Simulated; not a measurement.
# Geometry relaxation of Al8C (part 1 of 2)

Al8C (slab, 9 atoms in the cell), computed with DFT LDA, scalar-relativistic, plane waves, PAW, PAW set soft_1, no spin polarisation.

The structure derives from a Materials Project entry. The input holds or restrains some coordinates. Forces given for the steps count only the free coordinates. Figures and captions count atoms from 1; the log counts them from 0 in places.

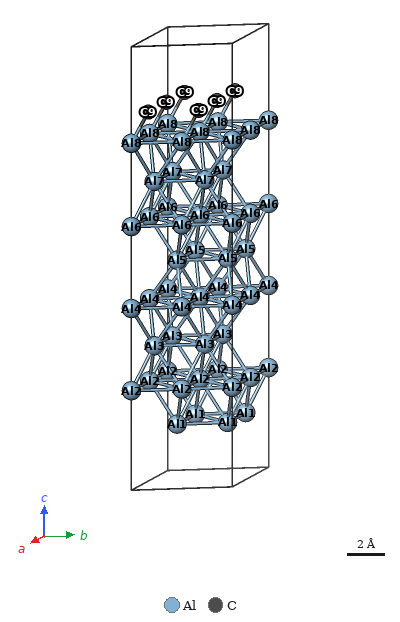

**Figure 1.** The structure as given in the input (ball-and-stick view of the 2 × 2 repeat of the cell, with the vacuum cut short, seen slightly off an axis; atoms are numbered from 1 in the order of the input). An atom can appear more than once, as a periodic image.

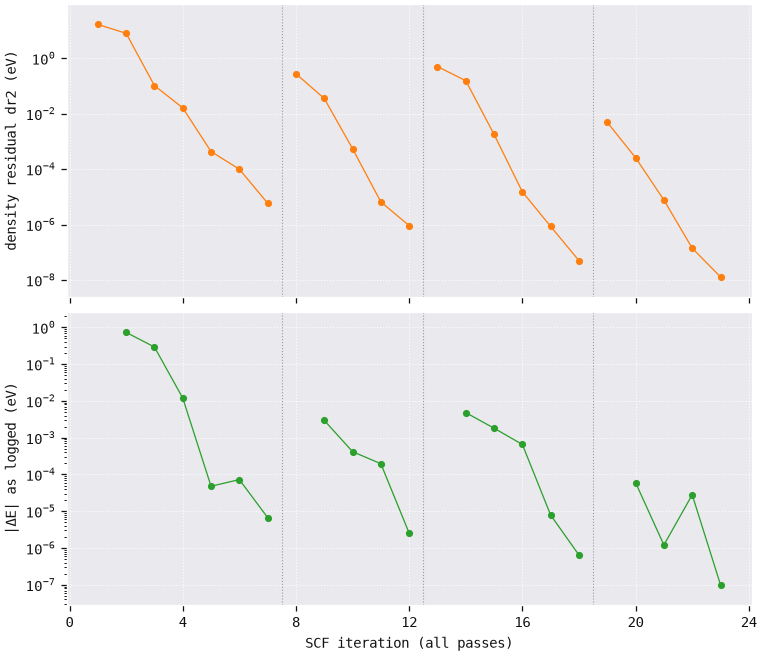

**Figure 2.** Convergence of the self-consistent field: density residual dr2 and size of the energy change against the SCF iteration. The dotted lines part the SCF passes of the relaxation: geometry steps, rejected trials and re-solves on a re-selected basis. The passes take 7, 5, 6 and 5 iterations.

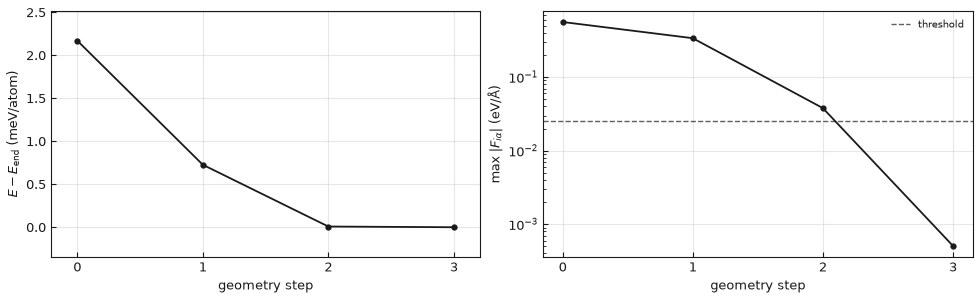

**Figure 3.** Progress of the restrained relaxation, step by step (the first geometry is step 0 here and step 1 in the log).

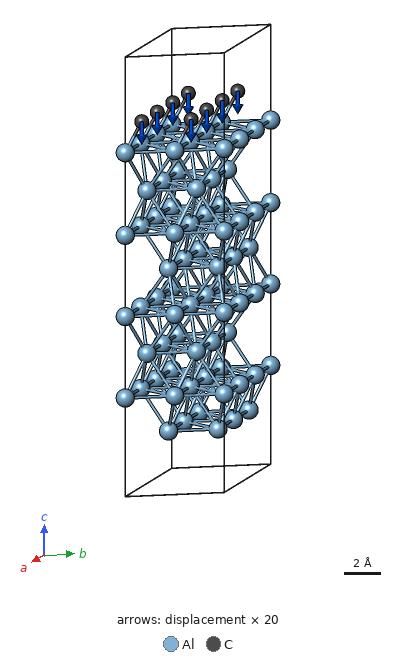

**Figure 4.** The starting structure with the displacements as blue arrows, magnified 20 times (ball-and-stick view of the 3 × 2 repeat of the cell, with the vacuum cut short, seen slightly off an axis). The largest move is that of C9, 0.066 Å. Al stays in place. The lattice vectors keep their values. Distances before and after: Al8–C9 1.963 → 1.905 Å. After 3 geometry steps the energy has fallen by 2.2 meV per atom. The largest force component goes from 0.56 to 0.00051 eV/Å. (Atoms are counted from 1 in the order of the input.)

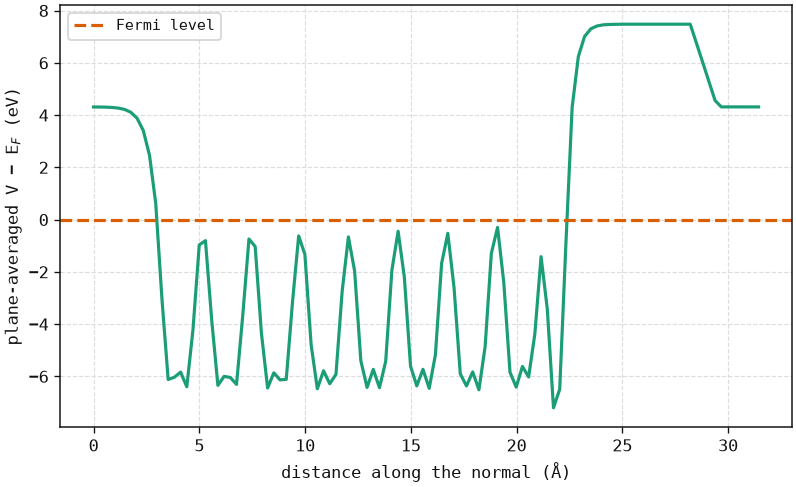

**Figure 5.** Plane average of the electrostatic potential energy of an electron across the cell, from the Fermi level. The vacuum level lies 7.48 eV above the Fermi level on the upper side and 4.31 eV on the lower.

The input that produced these results follows, with the program's output.

## Input file
```yaml
crystal:
  lattice:
    - [2.8143536328, 0.0, 0.0]
    - [-1.4071768164, 2.4373017412, 0.0]
    - [0.0, 0.0, 31.7377649136]
  atoms:
    - { symbol: Al, position: [0.3333333333, 0.6666666667, 0.1260328196] }
    - { symbol: Al, position: [0.0, 0.0, 0.1988768788] }
    - { symbol: Al, position: [0.6666666667, 0.3333333333, 0.2717209379] }
    - { symbol: Al, position: [0.0, 0.0, 0.3445649971] }
    - { symbol: Al, position: [0.3333333333, 0.6666666667, 0.4167133937] }
    - { symbol: Al, position: [0.0, 0.0, 0.4899430415] }
    - { symbol: Al, position: [0.6666666667, 0.3333333333, 0.5631201539] }
    - { symbol: Al, position: [0.0, 0.0, 0.6376556436] }
    - { symbol: C, position: [0.0, 0.3333333333, 0.6919894919] }
basis:
  ecutwfc: 420
kpoints:
  mp_grid: { grid: [12, 12, 1] }
hamiltonian:
  xc: lda
  pseudopotentials: { kind: paw, paw: { folder: soft_1 } }
scf:
  occupations: { method: gaussian, width: 0.1 }
output:
  forces: true
  eigenvalues: true
relax:
  adjacent_minimum: "off"
  f_tol: 0.025
  max_steps: 16
  constraints: [{ sites: [0, 1, 2, 3, 4, 5, 6, 7] }, { sites: [8], fix: xy }]
efield:
  axis: 3
  dipole_correction: true
  ramp_width: 0.04
```

Launched with:
```bash
dft run input.yaml --threads 1 --pin off --max-ram 3072MiB --backend cpu --events-out ev --progress --plain --runs-dir out
```

## Log
```
Warning: [file] the record states the generating functional pbe (its physics header spells it `PBE`), which answers neither for hamiltonian.xc's functional nor for the lda family's — results may be inconsistent (PPs are generated against a specific XC)
Warning: [file] the record states the generating functional pbe (its physics header spells it `PBE`), which answers neither for hamiltonian.xc's functional nor for the lda family's — results may be inconsistent (PPs are generated against a specific XC)
Engine: dft, aarch64-unknown-linux-gnu
Pseudopotentials: kind: paw
Pseudopotential: Al, paw, valence charge 3, recommended cutoff 420 eV (normal), [file]
Pseudopotential: C, paw, valence charge 4, recommended cutoff 420 eV (normal), [file]
Functional definition: SPW92
  exchange = slater_x
  correlation = pw_c
Crystal: 9 atoms, lattice volume = 217.703 Å³
Basis set: ecut = 420 eV, 4283 PW (Γ)
Bands: 23, of which v1, the nominal top of the filled ones, is band 14 counted from 1 (13 counted from 0)
Symmetry: 1 space group operations
Space group: P1 (ITA 1), of the structure as read, at distance tolerance 6.0e-5 Å
k-points: 74 of 144 (time reversal used)
Non-local potential: Al, projectors of the file, l = 0: 2, l = 1: 2, l = 2: 1
Non-local potential: C, projectors of the file, l = 0: 2, l = 1: 2, l = 2: 1
PAW form: soft (Blöchl's): semilocal exchange-correlation on the pseudo side does not see the compensation charge
PAW frozen core: Al, regenerated for the run's functional, and the local potential with it (the file was generated under x = pbe(κ = 0.804, μ = 0.2195149727645171), c = pbe(β = 0.06672455060314922))
PAW frozen core: C, regenerated for the run's functional, and the local potential with it (the file was generated under x = pbe(κ = 0.804, μ = 0.2195149727645171), c = pbe(β = 0.06672455060314922))
PAW one-centre angular grid: Al, 110 points (default); XC on 64 Gauss nodes
PAW one-centre angular grid: C, 110 points (default); XC on 64 Gauss nodes
Initial density: superposition of atomic densities (neutral atoms: chi_scale 0, normalization atom)
Initial wavefunctions: pseudopotential atomic-orbital guess
Functional: x = slater, c = lda
SCF iter   1: F=—  HF=-4341.370475 eV  |F-HF|=—  |Δ(HF+E_count)|=         —  Δρ=2.71e-2  dr2=1.66e1  ethr=3.10e-3  p=-0.000 e·Å  D=-5.08e-8 V/Å  ΔV_dip=0.00 eV  dr2_dipole=2.52e1  V_vac-E_F(+/−)=7.44/7.44 eV  ⟨swp⟩=8.9  Hψ=11646  notcnv=0  defer=6
efield: sawtooth ramp at fractional position 0.8890 (placed from the atoms, in the widest stretch of the axis that holds none; the zero of the levels goes with the place), width 0.0400; the density the first Hamiltonian is built on has a dipole p = -0.000 e·Å; the dipole correction subtracts the counter field D = -5.08e-8 V/Å, which shifts the + side's vacuum level by +0.00 eV against the − side's; the planar-averaged density in the ramp window peaks in size at 1.5e-7 e/Å³
preconditioner: auto → LDOS  [metal: Δε(μ)=0.013 eV  Ē_g=7.177 eV  σ=0.100 eV  W_gap=0.07  n_scr=18 (ndim 8)  ℏωp=13.3 eV  f_vac=0.299  D(μ)=3.88/eV (n_scr^D=18)  β→1.0]
SCF iter   2: F=—  HF=-4340.640181 eV  |F-HF|=—  |Δ(HF+E_count)|=   7.30e-1  Δρ=1.42e-2  dr2=7.95e0  ethr=3.10e-3  p=-0.199 e·Å  D=-1.65e-1 V/Å  ΔV_dip=5.25 eV  dr2_dipole=1.30e1  V_vac-E_F(+/−)=7.73/2.48 eV  ⟨swp⟩=4.2  Hψ=4400  notcnv=0  defer=181
SCF iter   3: F=—  HF=-4340.348215 eV  |F-HF|=—  |Δ(HF+E_count)|=   2.92e-1  Δρ=2.60e-3  dr2=1.03e-1  ethr=3.10e-3  p=-0.108 e·Å  D=-8.95e-2 V/Å  ΔV_dip=2.84 eV  dr2_dipole=9.93e-2  V_vac-E_F(+/−)=7.47/4.63 eV  ⟨swp⟩=3.5  Hψ=3214  notcnv=0  defer=192
SCF iter   4: F=—  HF=-4340.336226 eV  |F-HF|=—  |Δ(HF+E_count)|=   1.20e-2  Δρ=5.84e-4  dr2=1.62e-2  ethr=3.68e-4  p=-0.118 e·Å  D=-9.83e-2 V/Å  ΔV_dip=3.12 eV  dr2_dipole=1.83e-2  V_vac-E_F(+/−)=7.45/4.33 eV  ⟨swp⟩=2.4  Hψ=3016  notcnv=0  defer=192
SCF iter   5: F=—  HF=-4340.336274 eV  |F-HF|=—  |Δ(HF+E_count)|=   4.79e-5  Δρ=2.21e-4  dr2=4.30e-4  ethr=5.78e-5  p=-0.119 e·Å  D=-9.87e-2 V/Å  ΔV_dip=3.13 eV  dr2_dipole=3.61e-5  V_vac-E_F(+/−)=7.42/4.29 eV  ⟨swp⟩=1.2  Hψ=1602  notcnv=0  defer=192
SCF iter   6: F=—  HF=-4340.336347 eV  |F-HF|=—  |Δ(HF+E_count)|=   7.26e-5  Δρ=8.23e-5  dr2=9.94e-5  ethr=1.54e-6  p=-0.118 e·Å  D=-9.84e-2 V/Å  ΔV_dip=3.12 eV  dr2_dipole=2.10e-6  V_vac-E_F(+/−)=7.41/4.29 eV  ⟨swp⟩=2.4  Hψ=2636  notcnv=0  defer=192
SCF iter   7: F=-4340.336334 eV  HF=-4340.336340 eV  |F-HF|=5.58e-6  |Δ(HF+E_count)|=   6.73e-6  Δρ=2.15e-5  dr2=5.89e-6  ethr=5.58e-8  p=-0.118 e·Å  D=-9.80e-2 V/Å  ΔV_dip=3.11 eV  dr2_dipole=8.44e-7  V_vac-E_F(+/−)=7.41/4.30 eV  ⟨swp⟩=17.2  Hψ=12700  notcnv=0
SCF 1 converged in 7 iterations: F = -4340.336334 eV  dr2 = 5.89e-6
  greatest PAW one-centre occupation: 0.743 electrons in one spin orbital (limit 2), on the C atom at site 8 (counted from 0), in its partial waves of l = 0
relax step   1: F+E_penalty+E_count = -4340.33633436 eV  Δ(F+E_penalty+E_count) = +0.000e0 eV  max|allowed force component| = 5.615e-1 eV/Å  Δτ_max = 0.0000 Å  (7 SCF iters, dr2 threshold 1.56e-5 eV, accepted)
Initial density: handed on by an earlier stage of this run
Initial wavefunctions: those handed on with the density
iter 1 solved again at ethr=9.72e-4 eV; its pass at ethr=3.10e-3 eV (dr2=2.72e-1 eV) is discarded
SCF iter   1: F=—  HF=-4340.352898 eV  |F-HF|=—  |Δ(HF+E_count)|=         —  Δρ=2.49e-3  dr2=2.75e-1  ethr=9.72e-4  p=-0.118 e·Å  D=-9.80e-2 V/Å  ΔV_dip=3.11 eV  dr2_dipole=2.59e-1  V_vac-E_F(+/−)=7.43/4.32 eV  ⟨swp⟩=1.0  Hψ=5221  notcnv=0  defer=132
efield: sawtooth ramp at fractional position 0.8890 (handed on by an earlier solve), width 0.0400; the density the first Hamiltonian is built on has a dipole p = -0.118 e·Å; the dipole correction subtracts the counter field D = -9.80e-2 V/Å, which shifts the + side's vacuum level by +3.11 eV against the − side's; the planar-averaged density in the ramp window peaks in size at 2.7e-6 e/Å³
preconditioner: auto → LDOS  [metal: Δε(μ)=0.021 eV  Ē_g=7.060 eV  σ=0.100 eV  W_gap=0.12  n_scr=18 (ndim 8)  ℏωp=13.3 eV  f_vac=0.307  D(μ)=3.88/eV (n_scr^D=18)  β→1.0]
SCF iter   2: F=—  HF=-4340.349938 eV  |F-HF|=—  |Δ(HF+E_count)|=   2.96e-3  Δρ=9.08e-4  dr2=3.54e-2  ethr=9.72e-4  p=-0.120 e·Å  D=-1.00e-1 V/Å  ΔV_dip=3.18 eV  dr2_dipole=3.20e-2  V_vac-E_F(+/−)=7.48/4.30 eV  ⟨swp⟩=1.1  Hψ=1516  notcnv=0  defer=132
SCF iter   3: F=—  HF=-4340.349521 eV  |F-HF|=—  |Δ(HF+E_count)|=   4.17e-4  Δρ=1.87e-4  dr2=5.45e-4  ethr=1.27e-4  p=-0.119 e·Å  D=-9.92e-2 V/Å  ΔV_dip=3.15 eV  dr2_dipole=3.54e-4  V_vac-E_F(+/−)=7.45/4.31 eV  ⟨swp⟩=1.2  Hψ=1529  notcnv=0  defer=132
SCF iter   4: F=—  HF=-4340.349325 eV  |F-HF|=—  |Δ(HF+E_count)|=   1.96e-4  Δρ=4.23e-5  dr2=6.55e-6  ethr=1.95e-6  p=-0.119 e·Å  D=-9.89e-2 V/Å  ΔV_dip=3.14 eV  dr2_dipole=2.74e-8  V_vac-E_F(+/−)=7.45/4.31 eV  ⟨swp⟩=2.2  Hψ=2560  notcnv=0  defer=132
SCF iter   5: F=-4340.349327 eV  HF=-4340.349328 eV  |F-HF|=1.10e-6  |Δ(HF+E_count)|=   2.54e-6  Δρ=9.96e-6  dr2=9.12e-7  ethr=2.34e-8  p=-0.119 e·Å  D=-9.88e-2 V/Å  ΔV_dip=3.14 eV  dr2_dipole=4.04e-7  V_vac-E_F(+/−)=7.44/4.31 eV  ⟨swp⟩=12.1  Hψ=9984  notcnv=0
SCF 2 converged in 5 iterations: F = -4340.349327 eV  dr2 = 9.12e-7
relax step   2: F+E_penalty+E_count = -4340.34932669 eV  Δ(F+E_penalty+E_count) = -1.299e-2 eV  max|allowed force component| = 3.382e-1 eV/Å  Δτ_max = 0.0287 Å  (5 SCF iters, dr2 threshold 1.97e-5 eV, accepted)
iter 1 solved again at ethr=1.76e-3 eV; its pass at ethr=3.10e-3 eV (dr2=4.93e-1 eV) is discarded
```

Timing: the LDA relaxation behind this (9 atoms in its input) took 2.7 min of wall time on one thread of Arm Neoverse V1, with a peak memory of 0.59 GiB. The host was shared, and the program was a development build.
